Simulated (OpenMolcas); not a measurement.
# Multiconfigurational calculation, with input and output: Mn²⁺

Mn²⁺, among 4 point charges of −2.5 e at 2.17 Å, tetrahedron (Td), whose field is part of the energies. Computed at this level: state-averaged SS-CASPT2, IPEA shift 0.25, imaginary shift 0.1 hartree, closed shells 3s 3p correlated, active space 5 electrons in the shell 3d, basis ANO-RCC-VDZP, DKH2 scalar Hamiltonian, spin-orbit coupling by RASSI with atomic mean-field integrals (OpenMolcas).

The input:
```
&GATEWAY
Coord
1

Mn 0.0 0.0 0.0
Basis=ANO-RCC-VDZP
Group=NoSym
NoMove
AngMom=0.0 0.0 0.0
AMFI
XField
4 Angstrom 0
1.252850 1.252850 1.252850 -2.500000
1.252850 -1.252850 -1.252850 -2.500000
-1.252850 1.252850 -1.252850 -2.500000
-1.252850 -1.252850 1.252850 -2.500000
&SEWARD
&RASSCF
FileOrb=start.orb
Symmetry=1
Spin=6
nActEl=5 0 0
Inactive=9
Ras2=5
CIRoot=1 1 1
SDav=1
CIMx=300
Iter=120 100
PrWF=0.3
OrbListing=Nothing
MaxOrb=0
>>> COPY $Project.JobIph JOB001
&RASSCF
FileOrb=start.orb
Symmetry=1
Spin=4
nActEl=5 0 0
Inactive=9
Ras2=5
CIRoot=24 24 1
SDav=24
CIMx=300
Iter=120 100
PrWF=0.3
OrbListing=Nothing
MaxOrb=0
>>> COPY $Project.JobIph JOB002
&RASSCF
FileOrb=start.orb
Symmetry=1
Spin=2
nActEl=5 0 0
Inactive=9
Ras2=5
CIRoot=75 75 1
SDav=75
CIMx=300
Iter=120 100
PrWF=0.3
OrbListing=Nothing
MaxOrb=0
>>> COPY $Project.JobIph JOB003
&RASSI
NrOfJobIphs=3 1 24 75
1
1 2 3 4 5 6 7 8 9 10 11 12 13 14 15 16 17 18 19 20 21 22 23 24
1 2 3 4 5 6 7 8 9 10 11 12 13 14 15 16 17 18 19 20 21 22 23 24 25 26 27
28 29 30 31 32 33 34 35 36 37 38 39 40 41 42 43 44 45 46 47 48 49 50 51
52 53 54 55 56 57 58 59 60 61 62 63 64 65 66 67 68 69 70 71 72 73 74 75
IphNames
JOB001
JOB002
JOB003
EJob
SpinOrbit
DIPRint=1.0
SOCoupling=1000.0
Subsets=2
Property=9
'ANGMOM' 1 'ANGMOM' 2 'ANGMOM' 3 'MLTPL  1' 1 'MLTPL  1' 2 'MLTPL  1' 3
'AMFI' 1 'AMFI' 2 'AMFI' 3
SOProperty=3
'ANGMOM' 1 'ANGMOM' 2 'ANGMOM' 3
>>> COPY JOB001 $Project.JobIph
&CASPT2
Multistate=1 1
Frozen=5
IPEA=0.25
Imaginary=0.1
MaxIter=60
WThr=0.0 0.3 0.05
PrWF=0.5
NoMix
>>> COPY JOB002 $Project.JobIph
&CASPT2
Multistate=24 1 2 3 4 5 6 7 8 9 10 11 12 13 14 15 16 17 18 19 20 21 22
23 24
NoMult
Frozen=5
IPEA=0.25
Imaginary=0.1
MaxIter=60
WThr=0.0 0.3 0.05
PrWF=0.5
NoMix
>>> COPY JOB003 $Project.JobIph
&CASPT2
Multistate=75 1 2 3 4 5 6 7 8 9 10 11 12 13 14 15 16 17 18 19 20 21 22
23 24 25 26 27 28 29 30 31 32 33 34 35 36 37 38 39 40 41 42 43 44 45 46
47 48 49 50 51 52 53 54 55 56 57 58 59 60 61 62 63 64 65 66 67 68 69 70
71 72 73 74 75
NoMult
Frozen=5
IPEA=0.25
Imaginary=0.1
MaxIter=60
WThr=0.0 0.3 0.05
PrWF=0.5
NoMix
```

The file start.orb holds starting orbitals from an earlier step. A driver script formed the levels outside the program, from RASSI's spin-orbit matrix and the CASPT2 energies (for multi-state variants, the effective Hamiltonian), averaged over the components of each term or state. The log and the time are those of the CASPT2 step.

Launched with:
```bash
OMP_NUM_THREADS=1 MOLCAS_MEM=1689 MOLCAS_PROJECT=a pymolcas a.inp > a.log  # once for each step of the input, in one work folder
```

Output (extracts):
```
--- CASPT2 ---
Orbital specifications:
      -----------------------

      Symmetry species                           1
                                                 a
      Frozen orbitals                            5
      Inactive orbitals                          4
      Active orbitals                            5
      Secondary orbitals                        20
      Deleted orbitals                           0
      Number of basis functions                 34
Type of calculation                        SS-CASPT2
      Fock operator                              state-specific
      IPEA shift                                 0.25
      Real shift                                 0.00
      Imaginary shift                            0.10
      The input orbitals will be transformed to quasi-canonical
Reference energy:       -1161.4914011618
      E2 (Non-variational):      -0.3109109079
      Shift correction:          -0.0001896972
      E2 (Variational):          -0.3111006051
      Total energy:           -1161.8025017669
      Residual norm:              0.0000003185
      Reference weight:           0.94345
      Contributions to the CASPT2 correlation energy
      Active & Virtual Only:         -0.0700453440
      One Inactive Excited:          -0.1520351945
      Two Inactive Excited:          -0.0888303694
::    CASPT2 Root  1     Total energy:  -1161.80250177
--- CASPT2 ---
Orbital specifications:
      -----------------------

      Symmetry species                           1
                                                 a
      Frozen orbitals                            5
      Inactive orbitals                          4
      Active orbitals                            5
      Secondary orbitals                        20
      Deleted orbitals                           0
      Number of basis functions                 34
Type of calculation                        SS-CASPT2
      Fock operator                              state-specific
      IPEA shift                                 0.25
      Real shift                                 0.00
      Imaginary shift                            0.10
      The input orbitals will be transformed to quasi-canonical
Reference energy:       -1161.3496325613
      E2 (Non-variational):      -0.3249957606
      Shift correction:          -0.0002868821
      E2 (Variational):          -0.3252826427
      Total energy:           -1161.6749152041
      Residual norm:              0.0000002189
      Reference weight:           0.93842
      Contributions to the CASPT2 correlation energy
      Active & Virtual Only:         -0.0765261637
      One Inactive Excited:          -0.1592466043
      Two Inactive Excited:          -0.0892229927
Reference energy:       -1161.3496325613
      E2 (Non-variational):      -0.3249238086
      Shift correction:          -0.0002947835
      E2 (Variational):          -0.3252185921
      Total energy:           -1161.6748511534
      Residual norm:              0.0000002274
      Reference weight:           0.93835
      Contributions to the CASPT2 correlation energy
      Active & Virtual Only:         -0.0764988171
      One Inactive Excited:          -0.1592235411
      Two Inactive Excited:          -0.0892014504
::    CASPT2 Root  1     Total energy:  -1161.67491520
::    CASPT2 Root  2     Total energy:  -1161.67485115
::    CASPT2 Root  3     Total energy:  -1161.67479856
::    CASPT2 Root  4     Total energy:  -1161.67433435
::    CASPT2 Root  5     Total energy:  -1161.67434114
::    CASPT2 Root  6     Total energy:  -1161.67432978
::    CASPT2 Root  7     Total energy:  -1161.67314614
::    CASPT2 Root  8     Total energy:  -1161.67404153
::    CASPT2 Root  9     Total energy:  -1161.67409660
::    CASPT2 Root 10     Total energy:  -1161.65931148
::    CASPT2 Root 11     Total energy:  -1161.65980000
::    CASPT2 Root 12     Total energy:  -1161.65980498
::    CASPT2 Root 13     Total energy:  -1161.64867538
::    CASPT2 Root 14     Total energy:  -1161.64863709
::    CASPT2 Root 15     Total energy:  -1161.64865548
::    CASPT2 Root 16     Total energy:  -1161.64845851
::    CASPT2 Root 17     Total energy:  -1161.64840451
::    CASPT2 Root 18     Total energy:  -1161.59339555
::    CASPT2 Root 19     Total energy:  -1161.59285895
::    CASPT2 Root 20     Total energy:  -1161.59262880
::    CASPT2 Root 21     Total energy:  -1161.59284272
::    CASPT2 Root 22     Total energy:  -1161.59246895
::    CASPT2 Root 23     Total energy:  -1161.59250190
::    CASPT2 Root 24     Total energy:  -1161.59266858
--- CASPT2 ---
Orbital specifications:
      -----------------------

      Symmetry species                           1
                                                 a
      Frozen orbitals                            5
      Inactive orbitals                          4
      Active orbitals                            5
      Secondary orbitals                        20
      Deleted orbitals                           0
      Number of basis functions                 34
Type of calculation                        SS-CASPT2
      Fock operator                              state-specific
      IPEA shift                                 0.25
      Real shift                                 0.00
      Imaginary shift                            0.10
      The input orbitals will be transformed to quasi-canonical
Reference energy:       -1161.2893606487
      E2 (Non-variational):      -0.3262685589
      Shift correction:          -0.0002821389
      E2 (Variational):          -0.3265506978
      Total energy:           -1161.6159113465
      Residual norm:              0.0000007231
      Reference weight:           0.93812
      Contributions to the CASPT2 correlation energy
      Active & Virtual Only:         -0.0751710201
      One Inactive Excited:          -0.1677007346
      Two Inactive Excited:          -0.0833968042
Reference energy:       -1161.2893606487
      E2 (Non-variational):      -0.3262727971
      Shift correction:          -0.0002821735
      E2 (Variational):          -0.3265549706
      Total energy:           -1161.6159156193
      Residual norm:              0.0000007233
      Reference weight:           0.93812
      Contributions to the CASPT2 correlation energy
      Active & Virtual Only:         -0.0751729687
      One Inactive Excited:          -0.1677020927
      Two Inactive Excited:          -0.0833977357
::    CASPT2 Root  1     Total energy:  -1161.61591135
::    CASPT2 Root  2     Total energy:  -1161.61591562
::    CASPT2 Root  3     Total energy:  -1161.61577764
::    CASPT2 Root  4     Total energy:  -1161.61560808
::    CASPT2 Root  5     Total energy:  -1161.61547315
::    CASPT2 Root  6     Total energy:  -1161.61589995
::    CASPT2 Root  7     Total energy:  -1161.61589814
::    CASPT2 Root  8     Total energy:  -1161.61567465
::    CASPT2 Root  9     Total energy:  -1161.61580961
::    CASPT2 Root 10     Total energy:  -1161.61736869
::    CASPT2 Root 11     Total energy:  -1161.61475756
::    CASPT2 Root 12     Total energy:  -1161.61491456
::    CASPT2 Root 13     Total energy:  -1161.61506375
::    CASPT2 Root 14     Total energy:  -1161.60531697
::    CASPT2 Root 15     Total energy:  -1161.60529695
::    CASPT2 Root 16     Total energy:  -1161.60585389
::    CASPT2 Root 17     Total energy:  -1161.60490361
::    CASPT2 Root 18     Total energy:  -1161.60481189
::    CASPT2 Root 19     Total energy:  -1161.59850293
::    CASPT2 Root 20     Total energy:  -1161.59937935
::    CASPT2 Root 21     Total energy:  -1161.59935436
::    CASPT2 Root 22     Total energy:  -1161.59948687
::    CASPT2 Root 23     Total energy:  -1161.59499068
::    CASPT2 Root 24     Total energy:  -1161.59496607
::    CASPT2 Root 25     Total energy:  -1161.59490039
::    CASPT2 Root 26     Total energy:  -1161.57933168
::    CASPT2 Root 27     Total energy:  -1161.57926550
::    CASPT2 Root 28     Total energy:  -1161.57910541
::    CASPT2 Root 29     Total energy:  -1161.57835761
::    CASPT2 Root 30     Total energy:  -1161.57830802
```

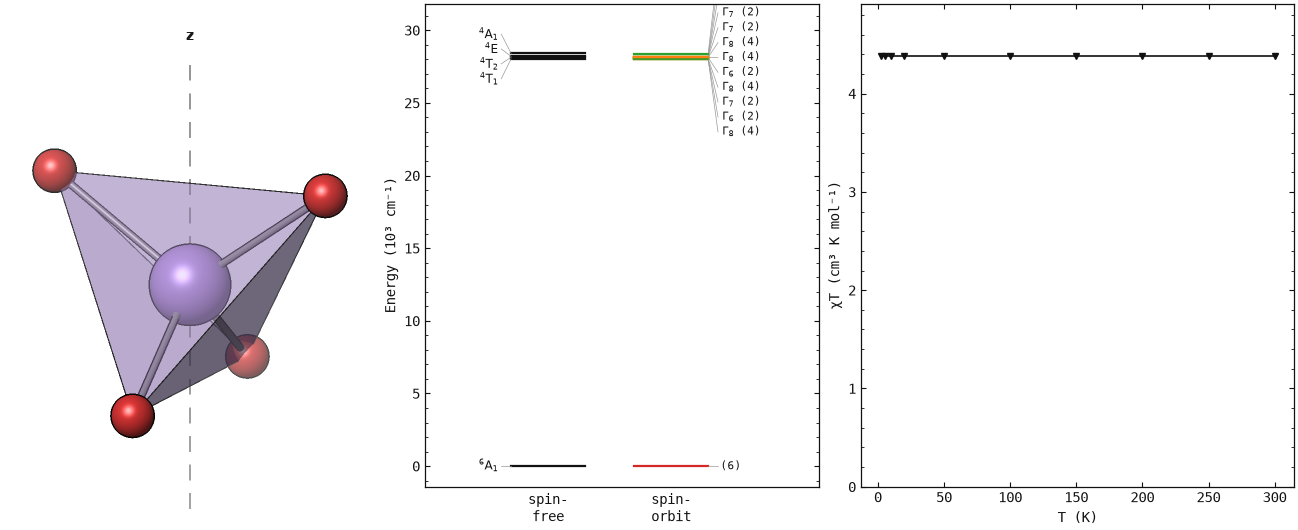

Figure 1. Mn²⁺ (3d⁵) among 4 point charges of −2.5 e at 2.17 Å, arranged as: tetrahedron (Td), with its levels and susceptibility. Labels give the representation in O, Td, D4 or D3 as the site allows (double group for half-integer spin) where it could be assigned and, in brackets, the degeneracy; spin-free states, where drawn, share the zero of the spin-orbit levels. Powder susceptibility by Van Vleck's formula. The ground level is 6-fold degenerate, 100 % from states of spin multiplicity 6. The next level lies at 28,000 cm⁻¹ (Γ₈). The lowest spin-free state is ⁶A₁, from the free-ion S term. χT is 4.39 cm³ K mol⁻¹ at 2 K and 4.39 at 300 K, an effective moment of 5.92 μB.

Key numbers:

| quantity | value |
| --- | --- |
| outcome | converged; degenerate states are split by up to 372 cm⁻¹ |
| energy of the lowest spin-free term | −1161.80250 hartree |
| energy of the lowest spin-orbit level | −1161.80258 hartree |
| CASPT2 correlation energy | −0.3111 hartree |
| largest spread among components of a term | 371.8 cm⁻¹ |
| lowest reference weight | 0.928 |
| hardware | 1 thread of Arm Neoverse V1, 24 GiB of memory available, shared host |
| wall time | 11 s |

Remarks:

The components of ²T2, which symmetry makes degenerate, are split by 372 cm⁻¹ in CASPT2, and those of 10 more by over 50 cm⁻¹. This is an artefact; the levels of such states rest on averages and are uncertain by about as much. Limits: point charges lack covalency, field too small at true ligand charges.
